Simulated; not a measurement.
# Band structure of GaAs

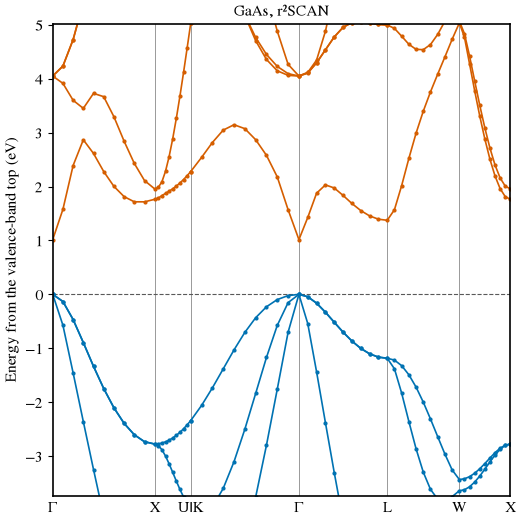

GaAs (space group F4̄3m, No. 216), a = 5.654 Å. The plot shows bands computed with r²SCAN (a plane-wave cutoff of 500 eV and 8 × 8 × 8 k-points). Dots are the computed points. Zero is the top of the valence band.

Both band edges lie at Γ on this path. The smallest gap on the path, 1.02 eV, is a vertical one to within 0.01 eV. Spin–orbit coupling isn't included.

Run time: 1.4 s on 12 threads of Intel Xeon 6975P-C (Granite Rapids), shared host (SCF and bands, r2SCAN, GaAs, 2 atoms, k-mesh 8×8×8, cutoff 500 eV).
